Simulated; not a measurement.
## BiSe (Fm-3m): relaxing the cell for a phonon run

Aim: bring BiSe (Fm-3m) to small forces and stress, as phonons need.

Program: an electronic-structure code. Level of theory: DFT PBEsol, scalar-relativistic, plane waves, PAW; PAW set soft_1. Results are calculated unless marked as measured.

## 1. The structure

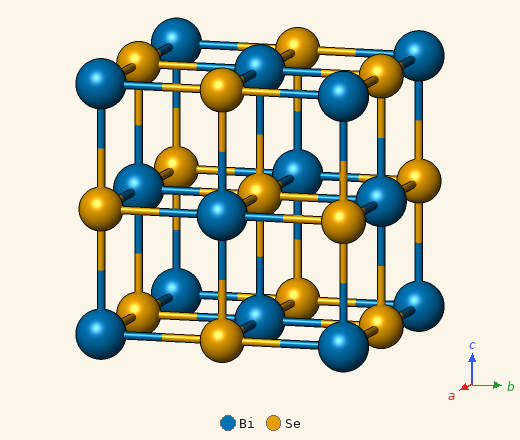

The cell as given, slightly off an axis (bismuth blue, selenium orange). This picture shows the conventional cell, with its axes. Some periodic images of atoms are drawn too.

As a file:

```cif
data_structure
_symmetry_space_group_name_H-M 'P 1'
_symmetry_Int_Tables_number 1
_cell_length_a 4.2356
_cell_length_b 4.2356
_cell_length_c 4.2356
_cell_angle_alpha 60.000
_cell_angle_beta 60.000
_cell_angle_gamma 60.000
_cell_volume 53.73
loop_
_atom_site_label
_atom_site_type_symbol
_atom_site_fract_x
_atom_site_fract_y
_atom_site_fract_z
_atom_site_occupancy
Bi1 Bi 0.00000 0.00000 0.00000 1
Se2 Se 0.50000 0.50000 0.50000 1
```

## 2. A coarse first look

A quick single point on a coarse mesh tells whether the cell has a gap and how far it is from rest, which sets the k mesh and smearing that follow.

input.yaml

```yaml
crystal:
  lattice:
    - [0.0, 2.995, 2.995]
    - [2.995, 0.0, 2.995]
    - [2.995, 2.995, 0.0]
  atoms:
    - { symbol: Bi, position: [0.0, 0.0, 0.0] }
    - { symbol: Se, position: [0.5, 0.5, 0.5] }
kpoints:
  mp_grid: { grid: [6, 6, 6] }
hamiltonian:
  xc: pbesol
  pseudopotentials: { kind: paw, paw: { folder: soft_1 }, xc_functional: pbe }
scf:
  occupations: { method: gaussian, width: 0.1 }
output:
  forces: true
  stress: true
  eigenvalues: true
```

Command:

```sh
dft run input.yaml --threads 4 --pin off --max-ram 10240MiB --backend cpu --events-out ev --progress --plain --runs-dir out
```

Numbers of over 12 decimals in the logs are rounded to 6 here.

The program printed:

```text
Engine: dft, aarch64-unknown-linux-gnu
Pseudopotentials: kind: paw
Pseudopotential: Bi, paw, valence charge 15, recommended cutoff 420 eV (normal), soft_1/Bi.paw
Pseudopotential: Se, paw, valence charge 16, recommended cutoff 420 eV (normal), soft_1/Se.paw
Functional definition: PBEsol
  exchange = pbesol_x
  correlation = pbesol_c
Crystal: 2 atoms, lattice volume = 53.730 Å³
[...]
--- Band table (eV; the first three rows and the last of 16) ---
  k-point 0: bands = [... 12 lower, 7.7533, 7.7533, 7.7533, 13.7206, 13.7206, 13.7206, 16.1365, 16.1365]
  k-point 1: bands = [... 12 lower, 7.8354, 7.8354, 8.0975, 12.3132, 12.6964, 12.6964, 15.9101, 16.7249]
  k-point 2: bands = [... 12 lower, 8.0827, 8.0827, 8.7009, 10.5926, 11.2463, 11.2463, 16.7865, 18.2786]
  k-point 15: bands = [... 12 lower, 4.6529, 5.5748, 7.8326, 12.1190, 14.0596, 15.2511, 15.8542, 18.7790]
[key lines of the parts left out:]
SCF converged after 7 iterations
Free energy (F): -17668.995951 eV
Fermi energy:    11.082022 eV
P = ⅓ Tr σ = 2.6113 GPa (26.113 kbar)
```

Elapsed: 0.47 s, on 4 threads of Arm Neoverse V2, shared host; peak memory 0.32 GiB.

This step gave:

```
pressure          : 2.611 GPa
volume per atom   : 26.87 Å³
gap on the k-mesh : 0 eV
```

The coarse mesh shows no gap and a pressure of 2.6 GPa.

## 3. Relaxation

The cell and atoms are relaxed, since residual forces and stress would shift the frequencies.

input.yaml, the sections that differ from step 2:

```yaml
kpoints:
  mp_grid: { grid: [12, 12, 12] }
output:
  forces: true
  stress: true
  eigenvalues: true
  write_density: true
  write_potential: true
  elf: true
  volumetric_format: npy
relax:
  adjacent_minimum: "off"
  f_tol: 0.005
  max_steps: 80
  cell: { stress_tol: 0.05 }
# crystal, hamiltonian, scf: as in step 2
```

The program printed:

```text
[...]
Crystal: 2 atoms, lattice volume = 53.730 Å³
Basis set: ecut = 420 eV, 1067 PW (Γ), exchange–correlation on 60×60×60 points (8 copies of the dense FFT grid, shifted against one another)
Bands: 20, of which v1, the nominal top of the filled ones, is band 16 counted from 1 (15 counted from 0)
Symmetry: 48 space group operations
[...]
k-points: 72 of 1728
[...]
SCF iter   1: F=—  HF=-17669.193765 eV  |F-HF|=—  |Δ(HF+E_count)|=         —  Δρ=2.46e-2  dr2=4.49e-1  ethr=3.10e-3  ⟨swp⟩=6.1  Hψ=6970  notcnv=0
[...]
SCF iter   8: F=-17669.035953 eV  HF=-17669.035953 eV  |F-HF|=6.34e-9  |Δ(HF+E_count)|=   3.22e-7  Δρ=3.60e-6  dr2=9.02e-9  ethr=3.23e-10  ⟨swp⟩=11.1  Hψ=11053  notcnv=0
SCF 1 converged in 8 iterations: F = -17669.035953 eV  dr2 = 9.02e-9
  Residual-converged pass: ⟨swp⟩=1.0  Hψ=1729  notcnv=0  max |occ|·‖R‖ = 7.0e-9 eV (tolerance 1.0e-8 eV)  dr2=9.02e-9  dr2_onsite=8.96e-9  max |Δocc| = 1.6e-10
[...]
relax step   1: F+E_penalty+E_count = -17669.03595271 eV  Δ(F+E_penalty+E_count) = +0.000e0 eV  max|allowed force component| = 3.451e-30 eV/Å  Δτ_max = 0.0000 Å  P = +2.432 GPa  Ω = 53.730 Å³  (8 SCF iters, dr2 threshold 1.00e-7 eV, accepted)
Crystal: 2 atoms, lattice volume = 57.434 Å³
Basis set: ecut = 420 eV, 1139 PW (Γ), exchange–correlation on 60×60×60 points (8 copies of the dense FFT grid, shifted against one another)
[...]
iter 1 solved again at ethr=1.86e-5 eV; its pass at ethr=3.10e-3 eV (dr2=5.77e-3 eV) is discarded
[...]
SCF iter   7: F=-17669.039522 eV  HF=-17669.039522 eV  |F-HF|=1.32e-9  |Δ(HF+E_count)|=   1.05e-7  Δρ=4.84e-6  dr2=1.58e-8  ethr=6.45e-10  ⟨swp⟩=10.3  Hψ=11968  notcnv=0
SCF 2 converged in 7 iterations: F = -17669.039522 eV  dr2 = 1.58e-8
[...]
relax step   2: F+E_penalty+E_count = -17669.03952191 eV  Δ(F+E_penalty+E_count) = -3.569e-3 eV  max|allowed force component| = 1.085e-30 eV/Å  Δτ_max = 0.0000 Å  P = -1.841 GPa  Ω = 57.434 Å³  energy of the carried Pulay correction = -2.973e-4 eV  (7 SCF iters, dr2 threshold 2.00e-7 eV, accepted)
Crystal: 2 atoms, lattice volume = 55.778 Å³
[...]
SCF iter   6: F=-17669.050025 eV  HF=-17669.050025 eV  |F-HF|=7.11e-9  |Δ(HF+E_count)|=   1.67e-7  Δρ=7.67e-6  dr2=3.47e-8  ethr=6.45e-10  ⟨swp⟩=9.4  Hψ=11190  notcnv=0
SCF 3 converged in 6 iterations: F = -17669.050025 eV  dr2 = 3.47e-8
relax step   3: F+E_penalty+E_count = -17669.05002478 eV  Δ(F+E_penalty+E_count) = -1.050e-2 eV  max|allowed force component| = 1.611e-30 eV/Å  Δτ_max = 0.0000 Å  P = -0.119 GPa  Ω = 55.778 Å³  energy of the carried Pulay correction = -1.668e-4 eV  (6 SCF iters, dr2 threshold 2.00e-7 eV, accepted)
[...]
relax step   4: F+E_penalty+E_count = -17669.05007255 eV  Δ(F+E_penalty+E_count) = -4.778e-5 eV  max|allowed force component| = 2.827e-30 eV/Å  Δτ_max = 0.0000 Å  P = +0.007 GPa  Ω = 55.667 Å³  energy of the carried Pulay correction = -1.579e-4 eV  (4 SCF iters, dr2 threshold 3.53e-8 eV, accepted)
[...]
SCF iter   6: F=-17669.050231 eV  HF=-17669.050231 eV  |F-HF|=3.64e-12  |Δ(HF+E_count)|=  4.00e-11  Δρ=6.30e-8  dr2=2.10e-12  ethr=1.00e-12  ⟨swp⟩=4.1  Hψ=6469  notcnv=0
SCF 5 converged in 6 iterations: F = -17669.050231 eV  dr2 = 2.10e-12
relax step   5: F+E_penalty+E_count = -17669.05023103 eV  Δ(F+E_penalty+E_count) = -1.585e-4 eV  max|allowed force component| = 2.367e-30 eV/Å  Δτ_max = 0.0000 Å  P = +0.006 GPa  Ω = 55.667 Å³  stress off target by 6.23e-3 GPa  SCF on the basis re-selected at this cell (its energy is not comparable with the rows above)  (6 SCF iters)
basis re-selected at this cell: Δ(F+E_penalty+E_count) = -1.585e-4 eV, ΔP = -0.000 GPa vs the last step (what re-selecting the basis moved, of the pressure what is left beyond the Pulay correction that the steps carried, after the strain that the cell walked since its last selection, with what the two solves' SCF thresholds leave and, on support functions, any second-order correction that the steps lacked; it is no m [...]
SCF converged after 6 iterations
Free energy (F): -17669.050231 eV
[...]
Internal energy: -17669.043975 eV  (E = F + TS)
E sigma→0 (E₀):  -17669.047103 eV
Entropy (-TS):   -0.006256 eV (-3.128 meV/atom)
Fermi energy:    10.376176 eV
[...]
--- Stress (GPa, compression-positive) ---
        0.006230      -0.000000       0.000000
        0.000000       0.006230       0.000000
        0.000000       0.000000       0.006230
  P = ⅓ Tr σ = 0.0062 GPa (0.062 kbar)
--- Band table (eV; the first three rows and the last of 72) ---
  k-point 0: bands = [... 12 lower, 7.3027, 7.3027, 7.3027, 13.0215, 13.0215, 13.0215, 15.6114, 15.6114]
  k-point 1: bands = [... 12 lower, 7.3222, 7.3222, 7.3856, 12.5671, 12.7251, 12.7251, 15.4713, 15.7629]
  k-point 2: bands = [... 12 lower, 7.3824, 7.3824, 7.5947, 11.6724, 12.0610, 12.0610, 15.3789, 16.1818]
  k-point 71: bands = [... 12 lower, 4.7401, 4.7401, 8.3228, 10.2512, 14.0320, 14.0320, 16.4351, 16.4351]
--- Relaxed structure (4 steps of the walk, 4 accepted, 1 SCFs on fresh bases) ---
  F+E_penalty+E_count = -17669.05023103 eV   max|allowed force component| = 2.367e-30 eV/Å   (the final SCF, on the basis selected at the relaxed cell)
  cell:  # Å, volume = 55.6667 Å³
    - [0, 3.030553, 3.030553]
    - [3.030553, 0, 3.030553]
    - [3.030553, 3.030553, 0]
  atoms:
    - { symbol: Bi, position: [0, 0, 0] }
    - { symbol: Se, position: [0.5, 0.5, 0.5] }
```

Elapsed: 5.6 s, on 4 threads; peak memory 0.42 GiB; 20 s of CPU time.

Step by step:

| step | energy less that of the first step (eV) | largest force component (eV/Å) | pressure (GPa) | volume (Å³) |
| --- | --- | --- | --- | --- |
| 1 | 0.0000 | 0.0000 | 2.43 | 53.73 |
| 2 | -0.0036 | 0.0000 | -1.84 | 57.43 |
| 3 | -0.0141 | 0.0000 | -0.12 | 55.78 |
| 4 | -0.0141 | 0.0000 | 0.01 | 55.67 |
| 5* | -0.0143 | 0.0000 | 0.01 | 55.67 |

Relaxation steps marked * repeat the geometry before them on a plane-wave basis chosen anew for their cell, so energy and pressure can jump there.

The run keeps the 48 symmetry operations that it works with, so distortions that break them were not tested.

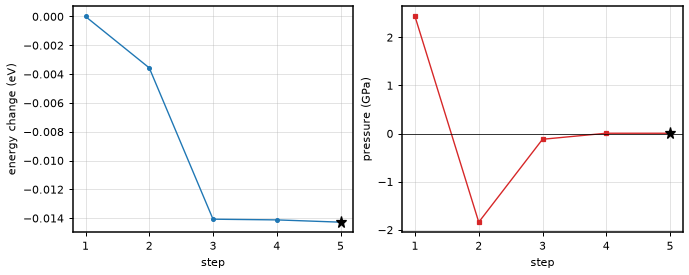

Energy and pressure along the relaxation. Stars mark steps on a basis chosen anew.

| conventional cell, symmetrised | before | after | change |
| --- | --- | --- | --- |
| a (Å) | 5.990 | 6.061 | +1.2 % |
| b (Å) | 5.990 | 6.061 | +1.2 % |
| c (Å) | 5.990 | 6.061 | +1.2 % |
| volume (Å³/atom) | 26.87 | 27.83 | +3.6 % |

The relaxed structure:

```cif
data_structure
_symmetry_space_group_name_H-M 'P 1'
_symmetry_Int_Tables_number 1
_cell_length_a 4.2858
_cell_length_b 4.2858
_cell_length_c 4.2858
_cell_angle_alpha 60.000
_cell_angle_beta 60.000
_cell_angle_gamma 60.000
_cell_volume 55.67
loop_
_atom_site_label
_atom_site_type_symbol
_atom_site_fract_x
_atom_site_fract_y
_atom_site_fract_z
_atom_site_occupancy
Bi1 Bi 0.00000 0.00000 0.00000 1
Se2 Se 0.50000 0.50000 0.50000 1
```

Numbers from this step:

| Property | Result |
| --- | --- |
| pressure | 0.006230 GPa |
| volume per atom | 27.83 Å³ |

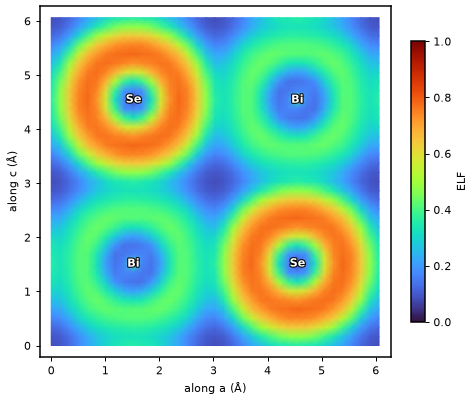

ELF in the ac plane of the conventional cell at fractional y = 0.000, with atoms of Bi and Se within 0.2 Å of it. It is the smooth field of the valence electrons, not physical close to the nuclei. The map starts off the cell's origin, so that atoms lie inside it.

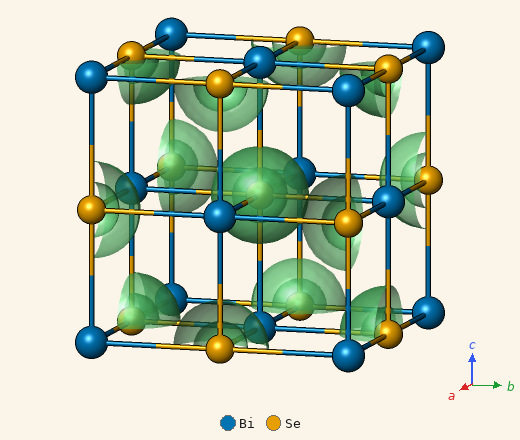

Surface of ELF = 0.7.

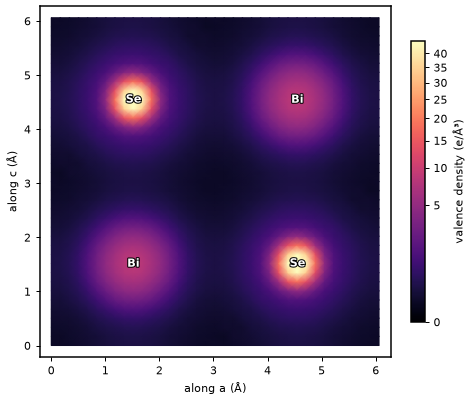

Valence density in the ac plane of the conventional cell at fractional y = 0.000, with atoms of Bi and Se within 0.2 Å of it. It is the smooth field of the valence electrons, not physical close to the nuclei. The map starts off the cell's origin, so that atoms lie inside it. The colour scale is stretched toward low values.

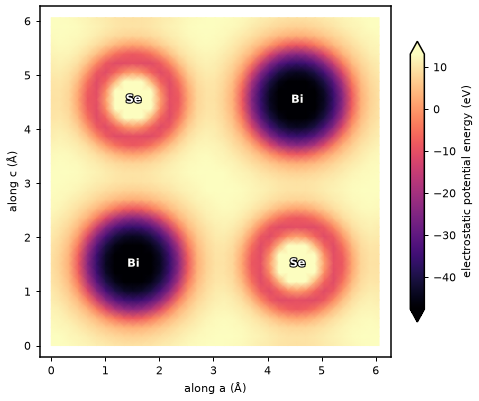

Electrostatic potential energy in the ac plane of the conventional cell at fractional y = 0.000, with atoms of Bi and Se within 0.2 Å of it. With pseudopotentials it is smooth inside the atoms' cores, unlike the true potential. The map starts off the cell's origin, so that atoms lie inside it.

In this step the volume went from 26.87 to 27.83 Å³/atom.

## 4. Relaxing to small forces for the phonons

Phonons need a cell at rest on their own settings, so the relaxation is repeated with tight tolerances on forces and stress on the k mesh and occupations of the first response run.

input.yaml, the sections that differ from step 3:

```yaml
crystal:
  lattice:
    - [0.0, 3.0305531266, 3.0305531266]
    - [3.0305531266, 0.0, 3.0305531266]
    - [3.0305531266, 3.0305531266, 0.0]
  atoms:
    - { symbol: Bi, position: [0.0, 0.0, 0.0] }
    - { symbol: Se, position: [0.5, 0.5, 0.5] }
scf:
  occupations: { method: methfessel_paxton, width: 0.2 }
output:
  forces: true
  stress: true
  eigenvalues: true
relax:
  adjacent_minimum: "off"
  f_tol: 0.001
  max_steps: 60
  cell: { stress_tol: 0.01 }
# kpoints, hamiltonian: as in step 3
```

The program printed:

```text
[...]
Crystal: 2 atoms, lattice volume = 55.667 Å³
Basis set: ecut = 420 eV, 1067 PW (Γ), exchange–correlation on 60×60×60 points (8 copies of the dense FFT grid, shifted against one another)
Bands: 20, of which v1, the nominal top of the filled ones, is band 16 counted from 1 (15 counted from 0)
Symmetry: 48 space group operations
[...]
k-points: 72 of 1728
[...]
k-point 71: bands = [... 12 lower, 4.7424, 4.7424, 8.3262, 10.2556, 14.0367, 14.0367, 16.4399, 16.4399]
--- Relaxed structure (3 steps of the walk, 3 accepted, 1 SCFs on fresh bases) ---
[...]
cell:  # Å, volume = 55.6522 Å³
    - [0, 3.030289, 3.030289]
    - [3.030289, 0, 3.030289]
    - [3.030289, 3.030289, 0]
  atoms:
    - { symbol: Bi, position: [0, 0, 0] }
    - { symbol: Se, position: [0.5, 0.5, 0.5] }
[key lines of the parts left out:]
SCF converged after 6 iterations
Free energy (F): -17669.047173 eV
Fermi energy:    10.389057 eV
P = ⅓ Tr σ = 0.0001 GPa (0.001 kbar)
```

It took 3.9 s on 4 threads; peak memory 0.42 GiB.

Little changed from the start: no atom moved by 0.005 Å and no cell edge by 0.1 %.

This step gave:

| Quantity | Value |
| --- | --- |
| pressure | 5.43e-5 GPa |

The forces vanish by symmetry and the pressure is 0.000 GPa, within the tolerances set. The cell now holds 27.83 Å³/atom.

## 5. Summary of results

```
space group after relaxation (within 0.01 Å) : Fm-3m
lattice constant a                           : 6.061 Å
lattice constant b                           : 6.061 Å
lattice constant c                           : 6.061 Å
volume per atom                              : 27.8 Å³
```

The forces vanish by symmetry and the pressure is 0.000 GPa, within the tolerances set. The cell now holds 27.83 Å³/atom. The relaxation keeps the symmetry of its start, so it says nothing on stability against lower symmetry. The runs are without spin polarisation, although the cell has an odd electron count. Spin-orbit coupling is left out, which can matter for the heavy elements here. The PAW files were made for PBE and serve the other functionals too.

[Logs are printed without paths, hosts, clocks, repeated set-up lines and the standing remarks that a program may print on its own settings, such as how far it seeks lower states.]

[Hosts, paths, dates, database ids (printed as entryN), source tags and the programs' standing remarks are cut or masked in the printed files.]
